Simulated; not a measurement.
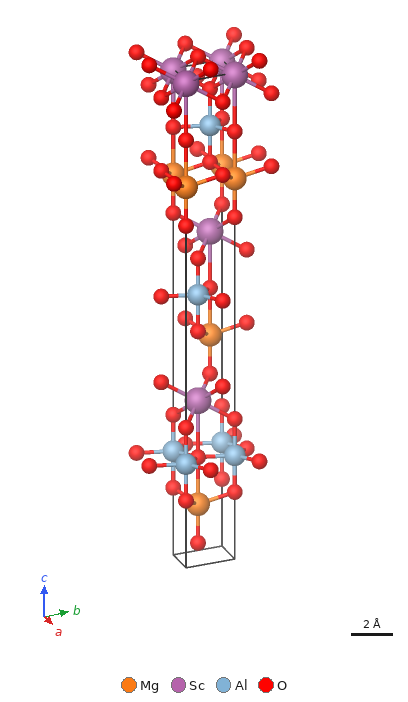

The starting structure (ball-and-stick view of the cell 3 times as large as that of the calculation, set on its symmetry axes, seen slightly off an axis; bonded neighbours outside the cell are drawn too). An atom can appear more than once, as a periodic image.

# Geometry relaxation, with input and output: MgScAlO4 (part 1 of 2)

- system: MgScAlO4 (7 atoms in the cell)
- method: DFT LDA, scalar-relativistic, plane waves, PAW, no spin polarisation

The structure derives from a Materials Project entry.

**The input**
```yaml
crystal:
  lattice:
    - [1.6035916875, 0.9258340924, 8.1861539608]
    - [-1.6035916875, 0.9258340924, 8.1861539608]
    - [0.0, -1.8516681849, 8.1861539608]
  atoms:
    - { symbol: Mg, position: [0.7826108562, 0.7826108562, 0.7826108562] }
    - { symbol: Sc, position: [0.9954946927, 0.9954946927, 0.9954946927] }
    - { symbol: Al, position: [0.2133295646, 0.2133295646, 0.2133295646] }
    - { symbol: O, position: [0.8793015935, 0.8793015935, 0.8793015935] }
    - { symbol: O, position: [0.1379234028, 0.1379234028, 0.1379234028] }
    - { symbol: O, position: [0.7030181805, 0.7030181805, 0.7030181805] }
    - { symbol: O, position: [0.2880183699, 0.2880183699, 0.2880183699] }
basis:
  ecutwfc: 420
kpoints:
  mp_grid: { grid: [9, 9, 9] }
hamiltonian:
  xc: lda
scf:
  occupations: { method: fixed }
output:
  forces: true
  stress: true
  eigenvalues: true
relax:
  adjacent_minimum: "off"
  f_tol: 0.001
  max_steps: 60
  cell: { stress_tol: 0.01 }
```

Machine: 4 threads of Intel Xeon @ 2.50GHz (Skylake/Cascade Lake), 189 GiB of memory available, shared host.

Run as:
```bash
dft run input.yaml --threads 4 --pin off --max-ram 10240MiB --backend cpu --events-out ev --progress --plain --runs-dir out
```

**The program's output**
```
basis.fft_grid_basis auto: the FFT boxes are laid along the combinations [[1, 0, -1], [0, 1, -1], [0, 0, 1]] of the cell's own vectors, 3.207, 3.207 and 8.393 Å long. The dense box has 24×24×60 points. Along the cell's own vectors, as sized, it would have 60×60×60, 6.25 times as many. Of the 6 symmetry operations that the crystal satisfies within crystal.symmetry.tolerance (time reversal apart; of a slab, those that keep its plane) the dense box along the cell's own vectors carries 6, and the one as laid loses 4 of those. basis.fft_grid_basis: typed keeps the cell's own vectors: state it where this run's energies or levels are differenced outside the engine with another run's, or held beside a run that keeps those vectors.
Engine: dft, x86_64-unknown-linux-gnu
Pseudopotentials: kind: paw
Pseudopotential: Mg, paw, valence charge 10, recommended cutoff 420 eV (normal), Mg.paw
Pseudopotential: Sc, paw, valence charge 11, recommended cutoff 420 eV (normal), Sc.paw
Pseudopotential: Al, paw, valence charge 3, recommended cutoff 420 eV (normal), Al.paw
Pseudopotential: O, paw, valence charge 6, recommended cutoff 420 eV (normal), O.paw
Functional definition: SPW92
  exchange = slater_x
  correlation = pw_c
Crystal: 7 atoms, lattice volume = 72.922 Å³
Basis set: ecut = 420 eV, 1461 PW (Γ), FFT grids on a1−a3, a2−a3, a3
Bands: 31, of which v1, the nominal top of the filled ones, is band 24 counted from 1 (23 counted from 0)
Symmetry: 6 space group operations
Space group: R3m (ITA 160), of the structure as read, at distance tolerance 4.2e-5 Å
k-points: 85 of 729 (time reversal used)
Non-local potential: Mg, projectors of the file, l = 0: 3, l = 1: 2, l = 2: 1
Non-local potential: Sc, projectors of the file, l = 0: 3, l = 1: 2, l = 2: 3, l = 3: 1
Non-local potential: Al, projectors of the file, l = 0: 2, l = 1: 2, l = 2: 1
Non-local potential: O, projectors of the file, l = 0: 2, l = 1: 2, l = 2: 1
PAW form: soft (Blöchl's): semilocal exchange-correlation on the pseudo side does not see the compensation charge
PAW frozen core: Mg, regenerated for the run's functional, and the local potential with it (the file was generated under x = pbe(κ = 0.804, μ = 0.2195149727645171), c = pbe(β = 0.06672455060314922))
PAW frozen core: Sc, regenerated for the run's functional, and the local potential with it (the file was generated under x = pbe(κ = 0.804, μ = 0.2195149727645171), c = pbe(β = 0.06672455060314922))
PAW frozen core: Al, regenerated for the run's functional, and the local potential with it (the file was generated under x = pbe(κ = 0.804, μ = 0.2195149727645171), c = pbe(β = 0.06672455060314922))
PAW frozen core: O, regenerated for the run's functional, and the local potential with it (the file was generated under x = pbe(κ = 0.804, μ = 0.2195149727645171), c = pbe(β = 0.06672455060314922))
PAW one-centre angular grid: Mg, 110 points (default); XC on 64 Gauss nodes
PAW one-centre angular grid: Sc, 590 points (default); XC on 64 Gauss nodes
PAW one-centre angular grid: Al, 110 points (default); XC on 64 Gauss nodes
PAW one-centre angular grid: O, 110 points (default); XC on 64 Gauss nodes
Initial density: superposition of atomic densities (neutral atoms: chi_scale 0, normalization atom), corrected by the library's trained network
Initial wavefunctions: pseudopotential atomic-orbital guess
Functional: x = slater, c = lda
SCF iter   1: F=—  HF=-6737.112388 eV  |F-HF|=—  |Δ(HF+E_count)|=         —  Δρ=1.67e-2  dr2=1.84e-1  ethr=1.77e-3  ⟨swp⟩=4.0  Hψ=9865  notcnv=0  defer=337
preconditioner: auto → Resta (q_TF=auto, 2.545 Å⁻¹)  ε∞=4.0  [insulator: Δε(μ)=4.336 eV  Ē_g=15.496 eV  n_scr=24 (ndim 8)  ℏωp=26.8 eV  f_vac=0.010  ε∞_Penn≈4.0]
SCF iter   2: F=—  HF=-6737.060923 eV  |F-HF|=—  |Δ(HF+E_count)|=   5.15e-2  Δρ=5.04e-3  dr2=9.24e-3  ethr=3.83e-4  ⟨swp⟩=2.2  Hψ=4474  notcnv=0  defer=405
SCF iter   3: F=—  HF=-6737.058153 eV  |F-HF|=—  |Δ(HF+E_count)|=   2.77e-3  Δρ=2.19e-3  dr2=2.46e-3  ethr=1.92e-5  ⟨swp⟩=2.5  Hψ=4413  notcnv=0  defer=416
SCF iter   4: F=—  HF=-6737.057656 eV  |F-HF|=—  |Δ(HF+E_count)|=   4.97e-4  Δρ=1.12e-3  dr2=7.98e-4  ethr=5.12e-6  ⟨swp⟩=2.0  Hψ=3394  notcnv=0  defer=420
SCF iter   5: F=—  HF=-6737.057447 eV  |F-HF|=—  |Δ(HF+E_count)|=   2.09e-4  Δρ=2.45e-4  dr2=3.74e-5  ethr=1.66e-6  ⟨swp⟩=2.0  Hψ=3640  notcnv=0  defer=419
SCF iter   6: F=—  HF=-6737.057443 eV  |F-HF|=—  |Δ(HF+E_count)|=   3.58e-6  Δρ=6.80e-5  dr2=2.76e-6  ethr=7.80e-8  ⟨swp⟩=2.4  Hψ=4111  notcnv=0  defer=173
SCF iter   7: F=—  HF=-6737.057444 eV  |F-HF|=—  |Δ(HF+E_count)|=   2.14e-7  Δρ=3.50e-5  dr2=7.48e-7  ethr=5.75e-9  ⟨swp⟩=2.0  Hψ=3799  notcnv=0  defer=173
SCF iter   8: F=-6737.057444 eV  HF=-6737.057444 eV  |F-HF|=5.60e-9  |Δ(HF+E_count)|=   5.80e-8  Δρ=5.27e-6  dr2=2.49e-8  ethr=2.08e-10  ⟨swp⟩=8.8  Hψ=13496  notcnv=0
SCF 1 converged in 8 iterations: F = -6737.057444 eV  dr2 = 2.49e-8
  greatest PAW one-centre occupation: 1.001 electrons in one spin orbital (limit 2), on the Mg atom at site 0 (counted from 0), in its partial waves of l = 1
relax step   1: F+E_penalty+E_count = -6737.05744351 eV  Δ(F+E_penalty+E_count) = +0.000e0 eV  max|allowed force component| = 3.472e-3 eV/Å  Δτ_max = 0.0000 Å  P = -0.010 GPa  Ω = 72.922 Å³  (8 SCF iters, dr2 threshold 1.00e-7 eV, accepted)
Crystal: 7 atoms, lattice volume = 72.920 Å³
Initial density: handed on by an earlier stage of this run
Initial wavefunctions: those handed on with the density
iter 1 solved again at ethr=2.19e-10 eV; its pass at ethr=3.10e-3 eV (dr2=1.05e-7 eV) is discarded
SCF iter   1: F=—  HF=-6737.057455 eV  |F-HF|=—  |Δ(HF+E_count)|=         —  Δρ=1.31e-5  dr2=1.21e-7  ethr=2.19e-10  ⟨swp⟩=3.0  Hψ=10580  notcnv=0
preconditioner: auto → Resta (q_TF=auto, 2.545 Å⁻¹)  ε∞=3.9  [insulator: Δε(μ)=4.503 eV  Ē_g=15.625 eV  n_scr=24 (ndim 8)  ℏωp=26.8 eV  f_vac=0.008  ε∞_Penn≈3.9]
SCF iter   2: F=—  HF=-6737.057455 eV  |F-HF|=—  |Δ(HF+E_count)|=   2.36e-8  Δρ=6.68e-6  dr2=3.78e-8  ethr=2.19e-10  ⟨swp⟩=2.6  Hψ=3756  notcnv=0
SCF iter   3: F=—  HF=-6737.057455 eV  |F-HF|=—  |Δ(HF+E_count)|=   6.78e-9  Δρ=3.75e-6  dr2=1.02e-8  ethr=7.87e-11  ⟨swp⟩=2.0  Hψ=3386  notcnv=0
SCF iter   4: F=—  HF=-6737.057455 eV  |F-HF|=—  |Δ(HF+E_count)|=   2.23e-9  Δρ=9.89e-7  dr2=8.15e-10  ethr=2.13e-11  ⟨swp⟩=2.0  Hψ=3740  notcnv=0
SCF iter   5: F=-6737.057455 eV  HF=-6737.057455 eV  |F-HF|=8.00e-11  |Δ(HF+E_count)|=  1.59e-10  Δρ=4.40e-7  dr2=1.30e-10  ethr=1.57e-12  ⟨swp⟩=6.0  Hψ=11162  notcnv=0
SCF 2 converged in 5 iterations: F = -6737.057455 eV  dr2 = 1.30e-10
relax step   2: F+E_penalty+E_count = -6737.05745477 eV  Δ(F+E_penalty+E_count) = -1.126e-5 eV  max|allowed force component| = 2.924e-3 eV/Å  Δτ_max = 0.0001 Å  P = -0.004 GPa  Ω = 72.920 Å³  energy of the carried Pulay correction = +1.045e-5 eV  (5 SCF iters, dr2 threshold 7.54e-10 eV, accepted)
Crystal: 7 atoms, lattice volume = 72.919 Å³
iter 1 solved again at ethr=3.97e-9 eV; its pass at ethr=3.10e-3 eV (dr2=1.91e-6 eV) is discarded
SCF iter   1: F=—  HF=-6737.057463 eV  |F-HF|=—  |Δ(HF+E_count)|=         —  Δρ=6.24e-5  dr2=2.02e-6  ethr=3.97e-9  ⟨swp⟩=2.1  Hψ=9234  notcnv=0  defer=62
SCF iter   2: F=—  HF=-6737.057462 eV  |F-HF|=—  |Δ(HF+E_count)|=   4.91e-7  Δρ=3.20e-5  dr2=5.42e-7  ethr=3.97e-9  ⟨swp⟩=2.5  Hψ=3845  notcnv=0  defer=62
SCF iter   3: F=—  HF=-6737.057462 eV  |F-HF|=—  |Δ(HF+E_count)|=   1.48e-7  Δρ=1.49e-5  dr2=1.46e-7  ethr=1.13e-9  ⟨swp⟩=2.0  Hψ=4331  notcnv=0  defer=62
SCF iter   4: F=—  HF=-6737.057462 eV  |F-HF|=—  |Δ(HF+E_count)|=   3.56e-8  Δρ=2.81e-6  dr2=4.43e-9  ethr=3.05e-10  ⟨swp⟩=2.0  Hψ=3553  notcnv=0  defer=62
SCF iter   5: F=—  HF=-6737.057462 eV  |F-HF|=—  |Δ(HF+E_count)|=  2.45e-10  Δρ=1.56e-6  dr2=1.43e-9  ethr=9.23e-12  ⟨swp⟩=2.0  Hψ=4263  notcnv=0  defer=62
SCF iter   6: F=-6737.057462 eV  HF=-6737.057462 eV  |F-HF|=6.28e-11  |Δ(HF+E_count)|=  3.23e-10  Δρ=3.66e-7  dr2=1.07e-10  ethr=1.11e-12  ⟨swp⟩=6.4  Hψ=11676  notcnv=0
SCF 3 converged in 6 iterations: F = -6737.057462 eV  dr2 = 1.07e-10
relax step   3: F+E_penalty+E_count = -6737.05746225 eV  Δ(F+E_penalty+E_count) = -7.479e-6 eV  max|allowed force component| = 1.956e-3 eV/Å  Δτ_max = 0.0005 Å  P = -0.001 GPa  Ω = 72.919 Å³  energy of the carried Pulay correction = +1.650e-5 eV  (6 SCF iters, dr2 threshold 5.34e-10 eV, accepted)
Crystal: 7 atoms, lattice volume = 72.921 Å³
iter 1 solved again at ethr=2.06e-9 eV; its pass at ethr=3.10e-3 eV (dr2=9.89e-7 eV) is discarded
SCF iter   1: F=—  HF=-6737.057453 eV  |F-HF|=—  |Δ(HF+E_count)|=         —  Δρ=3.19e-5  dr2=9.93e-7  ethr=2.06e-9  ⟨swp⟩=3.0  Hψ=10671  notcnv=0
preconditioner: auto → Resta (q_TF=auto, 2.545 Å⁻¹)  ε∞=3.9  [insulator: Δε(μ)=4.503 eV  Ē_g=15.626 eV  n_scr=24 (ndim 8)  ℏωp=26.8 eV  f_vac=0.008  ε∞_Penn≈3.9]
SCF iter   2: F=—  HF=-6737.057452 eV  |F-HF|=—  |Δ(HF+E_count)|=   2.06e-7  Δρ=1.43e-5  dr2=1.30e-7  ethr=2.06e-9  ⟨swp⟩=2.0  Hψ=3508  notcnv=0
SCF iter   3: F=—  HF=-6737.057452 eV  |F-HF|=—  |Δ(HF+E_count)|=   3.10e-8  Δρ=6.13e-6  dr2=3.44e-8  ethr=2.71e-10  ⟨swp⟩=2.0  Hψ=3538  notcnv=0
SCF iter   4: F=—  HF=-6737.057452 eV  |F-HF|=—  |Δ(HF+E_count)|=   8.17e-9  Δρ=1.14e-6  dr2=9.51e-10  ethr=7.17e-11  ⟨swp⟩=2.0  Hψ=4263  notcnv=0
SCF iter   5: F=-6737.057452 eV  HF=-6737.057452 eV  |F-HF|=8.73e-11  |Δ(HF+E_count)|=  6.91e-11  Δρ=4.57e-7  dr2=1.65e-10  ethr=1.00e-12  ⟨swp⟩=6.0  Hψ=11668  notcnv=0
SCF 4 converged in 5 iterations: F = -6737.057452 eV  dr2 = 1.65e-10
relax step   4: F+E_penalty+E_count = -6737.05745240 eV  Δ(F+E_penalty+E_count) = +9.851e-6 eV  max|allowed force component| = 1.988e-3 eV/Å  Δτ_max = 0.0002 Å  P = -0.002 GPa  Ω = 72.921 Å³  energy of the carried Pulay correction = +6.848e-6 eV  (5 SCF iters, dr2 threshold 2.39e-10 eV, rejected (line search))
iter 1 solved again at ethr=1.15e-9 eV; its pass at ethr=3.10e-3 eV (dr2=5.53e-7 eV) is discarded
SCF iter   1: F=—  HF=-6737.057464 eV  |F-HF|=—  |Δ(HF+E_count)|=         —  Δρ=2.19e-5  dr2=5.46e-7  ethr=1.15e-9  ⟨swp⟩=2.9  Hψ=10653  notcnv=0
SCF iter   2: F=—  HF=-6737.057464 eV  |F-HF|=—  |Δ(HF+E_count)|=   1.08e-7  Δρ=9.96e-6  dr2=7.24e-8  ethr=1.14e-9  ⟨swp⟩=2.0  Hψ=3298  notcnv=0
SCF iter   3: F=—  HF=-6737.057464 eV  |F-HF|=—  |Δ(HF+E_count)|=   1.75e-8  Δρ=4.26e-6  dr2=1.99e-8  ethr=1.51e-10  ⟨swp⟩=2.0  Hψ=3555  notcnv=0
SCF iter   4: F=—  HF=-6737.057464 eV  |F-HF|=—  |Δ(HF+E_count)|=   4.57e-9  Δρ=8.04e-7  dr2=4.31e-10  ethr=4.14e-11  ⟨swp⟩=2.0  Hψ=3362  notcnv=0
SCF iter   5: F=—  HF=-6737.057464 eV  |F-HF|=—  |Δ(HF+E_count)|=  8.19e-11  Δρ=4.01e-7  dr2=9.70e-11  ethr=1.00e-12  ⟨swp⟩=2.0  Hψ=4072  notcnv=0
SCF iter   6: F=—  HF=-6737.057464 eV  |F-HF|=—  |Δ(HF+E_count)|=  2.00e-11  Δρ=1.18e-7  dr2=1.28e-11  ethr=1.00e-12  ⟨swp⟩=1.0  Hψ=2463  notcnv=0
SCF iter   7: F=-6737.057464 eV  HF=-6737.057464 eV  |F-HF|=1.82e-12  |Δ(HF+E_count)|=  1.82e-12  Δρ=3.82e-8  dr2=9.95e-13  ethr=1.00e-12  ⟨swp⟩=7.0  Hψ=12902  notcnv=0
SCF 5 converged in 7 iterations: F = -6737.057464 eV  dr2 = 9.95e-13
relax step   5: F+E_penalty+E_count = -6737.05746364 eV  Δ(F+E_penalty+E_count) = -1.388e-6 eV  max|allowed force component| = 1.514e-3 eV/Å  Δτ_max = 0.0001 Å  P = +0.000 GPa  Ω = 72.919 Å³  energy of the carried Pulay correction = +1.780e-5 eV  (7 SCF iters, accepted)
iter 1 solved again at ethr=7.26e-11 eV; its pass at ethr=3.10e-3 eV (dr2=3.49e-8 eV) is discarded
SCF iter   1: F=—  HF=-6737.057462 eV  |F-HF|=—  |Δ(HF+E_count)|=         —  Δρ=6.57e-6  dr2=5.52e-8  ethr=7.26e-11  ⟨swp⟩=2.0  Hψ=10499  notcnv=0
SCF iter   2: F=—  HF=-6737.057462 eV  |F-HF|=—  |Δ(HF+E_count)|=   1.32e-8  Δρ=2.97e-6  dr2=1.12e-8  ethr=7.26e-11  ⟨swp⟩=2.0  Hψ=3346  notcnv=0
SCF iter   3: F=—  HF=-6737.057462 eV  |F-HF|=—  |Δ(HF+E_count)|=   3.16e-9  Δρ=1.49e-6  dr2=1.98e-9  ethr=2.33e-11  ⟨swp⟩=2.0  Hψ=3481  notcnv=0
SCF iter   4: F=-6737.057462 eV  HF=-6737.057462 eV  |F-HF|=4.37e-11  |Δ(HF+E_count)|=  4.83e-10  Δρ=3.59e-7  dr2=7.33e-11  ethr=1.00e-12  ⟨swp⟩=4.5  Hψ=12114  notcnv=0
SCF 6 converged in 4 iterations: F = -6737.057462 eV  dr2 = 7.33e-11
relax step   6: F+E_penalty+E_count = -6737.05746154 eV  Δ(F+E_penalty+E_count) = +2.096e-6 eV  max|allowed force component| = 3.309e-4 eV/Å  Δτ_max = 0.0001 Å  P = -0.000 GPa  Ω = 72.919 Å³  energy of the carried Pulay correction = +1.563e-5 eV  (4 SCF iters, dr2 threshold 1.43e-10 eV, accepted)
Initial wavefunctions: pseudopotential atomic-orbital guess (no wavefunctions were taken with the density)
iter 1 solved again at ethr=1.35e-8 eV; its pass at ethr=3.10e-3 eV (dr2=6.49e-6 eV) is discarded
SCF iter   1: F=—  HF=-6737.057462 eV  |F-HF|=—  |Δ(HF+E_count)|=         —  Δρ=1.00e-6  dr2=1.83e-10  ethr=1.35e-8  ⟨swp⟩=3.3  Hψ=17152  notcnv=0  defer=405
eigensolver tolerance schedule: the retry pair's looser diagonalisation over-reported the residual by 35402.57 of it (diagonalisation noise at 0.18 of the residual, at the tolerance the schedule requests for it); recorded, not acted on — ethr = c·dr2/N_el stays at c = 1.0e-1
preconditioner: auto → Resta (q_TF=auto, 2.545 Å⁻¹)  ε∞=3.9  [insulator: Δε(μ)=4.503 eV  Ē_g=15.629 eV  n_scr=24 (ndim 8)  ℏωp=26.8 eV  f_vac=0.008  ε∞_Penn≈3.9]
SCF iter   2: F=—  HF=-6737.057463 eV  |F-HF|=—  |Δ(HF+E_count)|=   1.05e-6  Δρ=5.22e-7  dr2=5.99e-11  ethr=1.00e-12  ⟨swp⟩=3.0  Hψ=6054  notcnv=0  defer=245
SCF iter   3: F=—  HF=-6737.057463 eV  |F-HF|=—  |Δ(HF+E_count)|=  1.09e-11  Δρ=2.45e-7  dr2=1.50e-11  ethr=1.00e-12  ⟨swp⟩=1.0  Hψ=2462  notcnv=0  defer=245
SCF iter   4: F=-6737.057463 eV  HF=-6737.057463 eV  |F-HF|=0.00e0  |Δ(HF+E_count)|=  1.82e-12  Δρ=5.24e-8  dr2=1.70e-12  ethr=1.00e-12  ⟨swp⟩=10.0  Hψ=14959  notcnv=0
SCF 7 converged in 4 iterations: F = -6737.057463 eV  dr2 = 1.70e-12
relax step   7: F+E_penalty+E_count = -6737.05746325 eV  Δ(F+E_penalty+E_count) = -1.713e-6 eV  max|allowed force component| = 3.365e-4 eV/Å  Δτ_max = 0.0000 Å  P = -0.000 GPa  Ω = 72.919 Å³  stress off target by 1.93e-2 GPa  SCF on the basis re-selected at this cell (its energy is not comparable with the rows above)  (4 SCF iters)
basis re-selected at this cell: Δ(F+E_penalty+E_count) = -1.713e-6 eV, ΔP = -0.000 GPa vs the last step (what re-selecting the basis moved, of the pressure what is left beyond the Pulay correction that the steps carried, after the strain that the cell walked since its last selection, with what the two solves' SCF thresholds leave and, on support functions, any second-order correction that the steps lacked; it is no measure of the basis error at this ecutwfc). This SCF's stress stands 1.93e-2 GPa from its target on what of the cell is left free (relax.cell.stress_tol is 1.00e-2 GPa) and its largest allowed force component is 3.37e-4 eV/Å (relax.f_tol is 1.00e-3 eV/Å): not within both, so this SCF does not close the relaxation
iter 1 solved again at ethr=5.33e-10 eV; its pass at ethr=3.10e-3 eV (dr2=2.56e-7 eV) is discarded
```
